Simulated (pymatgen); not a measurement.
# X-ray and neutron powder patterns of MgAl₂S₄

MgAl₂S₄ in the trigonal space group R3̄m, with a = 3.715 Å and c = 38.883 Å (computed by DFT). Both patterns were computed from this one structure by kinematic theory, for Co Kα radiation (1.7903 Å) and neutrons of 1.622 Å (nuclear scattering alone). The axis Q = 4π sin θ/λ doesn’t depend on the wavelength, so lines of the same planes stand at the same place.

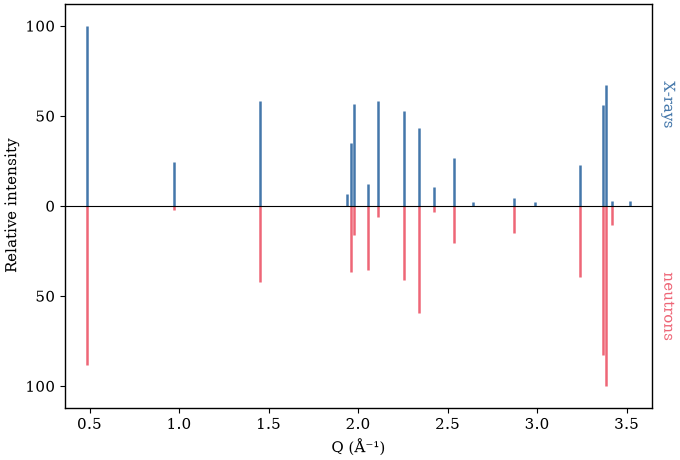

In the range that both cover, (003) (d = 12.961 Å) is the strongest line with X-rays and (110) (d = 1.858 Å) with neutrons. (110) goes from 67 % with X-rays to 100 % with neutrons. (015) goes from 58 % with X-rays to 6 % with neutrons. X-rays scatter from electrons, so S with 16 of them outweighs Mg with 12, and the atoms' scattering falls off towards high Q. Neutrons scatter from nuclei, without such a fall-off, and with scattering lengths that have nothing to do with the number of electrons: 2.8 fm for S, 3.4 fm for Al and 5.4 fm for Mg. The X-ray pattern was computed with B factors of 1.5 to 1.9 Å², the neutron pattern with B factors of 0.7 to 0.9 Å². Both patterns are scaled to their strongest line in the range shown; lines under about 2 % are missing. The structure is taken as given: this run doesn't tell whether it is the form that the compound takes at room conditions.

What the underlying runs cost (pymatgen, MgAl2S4), all on 1 thread of Arm Neoverse V1, shared host:

| run | wall time |
| --- | --- |
| X-ray powder pattern | 1.6 s |
| neutron powder pattern | 1.6 s |
